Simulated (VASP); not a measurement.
# PbSe: band edges, masses and strain, part 3 of 7

The runs below take PbSe at its given cell and follow the band edges through several levels. The start is a cell from a database of measured crystal structures.

VASP 6.6.1, plane waves and PAW; the level of theory is named at each step.

Still holding for the runs below: LASPH is switched on together with spin-orbit coupling, so the change from the scalar run holds both.

So far, least gap on mesh and path (eV): step 3 (bands on a dense mesh, PBEsol) 0.202; step 5 (bands with spin-orbit coupling, PBEsol, spin-orbit coupling) 0.168.

## 6. Effective masses with spin-orbit coupling

Level of this step: PBEsol, spin-orbit coupling; plane waves and PAW (Pb_d, Se) (VASP).

The masses are taken again with the coupling, at the edges of the step before.

The input, INCAR:

```
SYSTEM = PbSe
PREC = Accurate
ENCUT = 400
EDIFF = 1E-08
NELM = 100
ISMEAR = 0
SIGMA = 0.02
LREAL = .FALSE.
ALGO = Normal
GGA = PS
LNONCOLLINEAR = .TRUE.
MAGMOM = 0 0 0 0 0 0
NBANDS = 32
GGA_COMPAT = .FALSE.
LASPH = .TRUE.
LSORBIT = .TRUE.
LORBIT = 11
LWAVE = .FALSE.
LCHARG = .FALSE.
KPAR = 4
```

The input, POSCAR:

```
PbSe
1.0
    0.0000000000      3.0606500000      3.0606500000
    3.0606500000      0.0000000000      3.0606500000
    3.0606500000      3.0606500000      0.0000000000
Pb Se
1 1
Direct
    0.0000000000      0.0000000000      0.0000000000
    0.5000000000      0.5000000000      0.5000000000
```

The input, KPOINTS:

```
Automatic mesh
0
Gamma
8 8 8
0 0 0
```

The input, KPOINTS_OPT:

```
points round the band edges
26
Reciprocal
  0.5000000000   0.0000000000   0.0000000000 1
  0.5000000000   0.0000000000   0.0000000000 1
  0.5000000000  -0.0038969406  -0.0038969406 1
  0.5000000000   0.0038969406   0.0038969406 1
  0.4961030594   0.0000000000  -0.0038969406 1
  0.5038969406   0.0000000000   0.0038969406 1
  0.4961030594  -0.0038969406   0.0000000000 1
  0.5038969406   0.0038969406   0.0000000000 1
  0.5000000000  -0.0146135273  -0.0146135273 1
  0.5000000000   0.0146135273   0.0146135273 1
  0.4853864727   0.0000000000  -0.0146135273 1
  0.5146135273   0.0000000000   0.0146135273 1
  0.4853864727  -0.0146135273   0.0000000000 1
  0.5146135273   0.0146135273   0.0000000000 1
  0.5000000000  -0.0038969406  -0.0038969406 1
  0.5000000000   0.0038969406   0.0038969406 1
  0.4961030594   0.0000000000  -0.0038969406 1
  0.5038969406   0.0000000000   0.0038969406 1
  0.4961030594  -0.0038969406   0.0000000000 1
  0.5038969406   0.0038969406   0.0000000000 1
  0.5000000000  -0.0146135273  -0.0146135273 1
  0.5000000000   0.0146135273   0.0146135273 1
  0.4853864727   0.0000000000  -0.0146135273 1
  0.5146135273   0.0000000000   0.0146135273 1
  0.4853864727  -0.0146135273   0.0000000000 1
  0.5146135273   0.0146135273   0.0000000000 1
```

The projector-augmented-wave data sets are Pb_d and Se (PBE family, release 64).

The run is started by

```bash
$ mpirun -np 4 vasp_ncl
```

What it wrote:

```text
[... set-up lines as in an earlier step ...]
 entering main loop
       N       E                     dE             d eps       ncg     rms          rms(c)
[... 10 cycles as in an earlier step ...]
DAV:  11    -0.934526082073E+01   -0.18280E-04   -0.89995E-05  2152   0.659E-02    0.122E-02
DAV:  12    -0.934526202589E+01   -0.12052E-05   -0.94841E-06  2752   0.356E-02    0.365E-03
DAV:  13    -0.934526196424E+01    0.61650E-07   -0.22314E-07  2768   0.545E-03    0.170E-03
DAV:  14    -0.934526185752E+01    0.10672E-06   -0.45374E-08  2232   0.254E-03    0.620E-04
DAV:  15    -0.934526183838E+01    0.19141E-07   -0.89058E-09  1768   0.165E-03    0.283E-04
DAV:  16    -0.934526184938E+01   -0.11001E-07   -0.18946E-09  1272   0.325E-04    0.416E-05
DAV:  17    -0.934526185389E+01   -0.45111E-08   -0.29221E-10  1192   0.237E-04
   1 F= -.93452619E+01 E0= -.93452619E+01  d E =-.357520E-11  mag=     0.0000     0.0000    -0.0000
 Start KPOINTS_OPT (optional k-point list driver)
k-point batch [1-26\26]
       N       E                     dE             ncg
DAV:   1     0.201727228707E+04   -0.10128E+05     1664
DAV:   2    -0.254680881572E+04   -0.45641E+04     1776
DAV:   3    -0.302888880383E+04   -0.48208E+03     1944
DAV:   4    -0.304928259635E+04   -0.20394E+02     2032
DAV:   5    -0.305018088683E+04   -0.89829E+00     2464
DAV:   6    -0.305020061670E+04   -0.19730E-01     2200
DAV:   7    -0.305020095692E+04   -0.34023E-03     2488
DAV:   8    -0.305020096179E+04   -0.48610E-05     2232
DAV:   9    -0.305020096190E+04   -0.11284E-06     2320
DAV:  10    -0.305020096190E+04   -0.18567E-08     1400
```

Wall time 49 s (4 MPI ranks of AMD EPYC 7R43, shared host); peak memory 1.1 GiB; 3.2 min of CPU time.

From OUTCAR (step 6):

```text
   NELECT =      20.0000    total number of electrons

 E-fermi :   4.8140

 k-point     2 :       0.1250    0.0000    0.0000
  band No.  band energies     occupation
    ...
     16       2.6698      1.00000
     17       3.2141      1.00000
     18       3.2141      1.00000
     19       3.3883      1.00000
     20       3.3883      1.00000
     21       7.5169      0.00000
     22       7.5169      0.00000
     23       9.1255      0.00000
     24       9.1255      0.00000
     25       9.4836      0.00000
    ...

  Total       -0.3039115     -0.3039115     -0.3039115      0.0000000      0.0000000     -0.0000000
  in kB       -8.4915448     -8.4915448     -8.4915448      0.0000000      0.0000000     -0.0000000
  external PRESSURE =      -8.4915448 kB  Pullay stress =       0.0000000 kB

 POSITION                                       TOTAL-FORCE (eV/Angst)
 -----------------------------------------------------------------------------------
      0.00000      0.00000      0.00000         0.000000      0.000000      0.000000
      3.06065      3.06065      3.06065        -0.000000     -0.000000     -0.000000
 -----------------------------------------------------------------------------------
    total drift:                               -0.000000      0.000000      0.000000

  FREE ENERGIE OF THE ION-ELECTRON SYSTEM (eV)
  ---------------------------------------------------
  free  energy   TOTEN  =        -9.3452618539 eV

  energy  without entropy=       -9.3452618539  energy(sigma->0) =       -9.34526185

 Spin-Orbit-Coupling matrix elements
 Ion:    1  E_soc:     -0.8554453
 Ion:    2  E_soc:     -0.0491042

 magnetization (x)
# of ion       s       p       d       tot
------------------------------------------
    1       -0.000   0.000   0.000  -0.000
    2        0.000   0.000   0.000   0.000
--------------------------------------------------
tot         -0.000   0.000   0.000  -0.000

 magnetization (y)
# of ion       s       p       d       tot
------------------------------------------
    1       -0.000  -0.000   0.000  -0.000
    2        0.000   0.000  -0.000   0.000
--------------------------------------------------
tot         -0.000   0.000   0.000  -0.000

 magnetization (z)
# of ion       s       p       d       tot
------------------------------------------
    1       -0.000   0.000   0.000  -0.000
    2        0.000   0.000   0.000   0.000
--------------------------------------------------
tot         -0.000   0.000   0.000  -0.000

[... 10 parts as in an earlier step ...]

[... 7 further parts left out ...]
```

This step gave:

| Quantity | Value |
| --- | --- |
| SCF cycles | 17 |
| pressure | -0.8492 GPa |

The spin moment in the PAW sphere vanishes on all atoms.

On-site spin-orbit energy by atom:

| atom | on-site spin-orbit energy (eV) |
| --- | --- |
| Pb1 | -0.855 |
| Se2 | -0.049 |

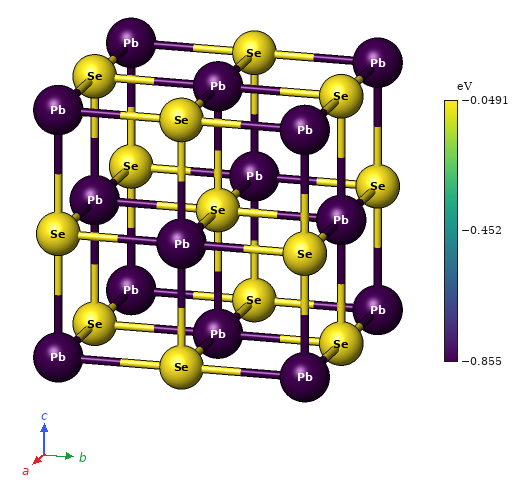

Atoms coloured by on-site spin-orbit energy. Some periodic images of atoms are drawn too.

Central differences; holes have negative curvature. Effective masses along the Cartesian axes:

| edge | band from the gap | direction | step (Å⁻¹) | mass (electron masses) |
| --- | --- | --- | --- | --- |
| VBM | -1 | x | 0.008 | -0.1891 |
| VBM | -2 | x | 0.008 | -0.1891 |
| VBM | -1 | y | 0.008 | -0.1891 |
| VBM | -2 | y | 0.008 | -0.1891 |
| VBM | -1 | z | 0.008 | -0.1891 |
| VBM | -2 | z | 0.008 | -0.1891 |
| VBM | -1 | x | 0.03 | -0.2023 |
| VBM | -2 | x | 0.03 | -0.2023 |
| VBM | -1 | y | 0.03 | -0.2023 |
| VBM | -2 | y | 0.03 | -0.2023 |
| VBM | -1 | z | 0.03 | -0.2023 |
| VBM | -2 | z | 0.03 | -0.2023 |
| CBM | 1 | x | 0.008 | 0.1634 |
| CBM | 2 | x | 0.008 | 0.1634 |
| CBM | 1 | y | 0.008 | 0.1634 |
| CBM | 2 | y | 0.008 | 0.1634 |
| CBM | 1 | z | 0.008 | 0.1634 |
| CBM | 2 | z | 0.008 | 0.1634 |
| CBM | 1 | x | 0.03 | 0.1732 |
| CBM | 2 | x | 0.03 | 0.1732 |
| CBM | 1 | y | 0.03 | 0.1732 |
| CBM | 2 | y | 0.03 | 0.1732 |
| CBM | 1 | z | 0.03 | 0.1732 |
| CBM | 2 | z | 0.03 | 0.1732 |

(Continued in part 4 of 7.)

[Lines on the potential files, build, host, timing and source positions are cut from VASP's logs without a mark.]

[Logs are printed without paths, hosts, clocks, repeated set-up lines and the standing remarks that a program may print on its own settings, such as how far it seeks lower states.]

[Hosts, paths, dates, database ids (printed as entryN), source tags and the programs' standing remarks are cut or masked in the printed files.]

[In band tables of VASP the shares of atoms and orbitals are scaled to a sum of 1 inside the atoms' spheres.]
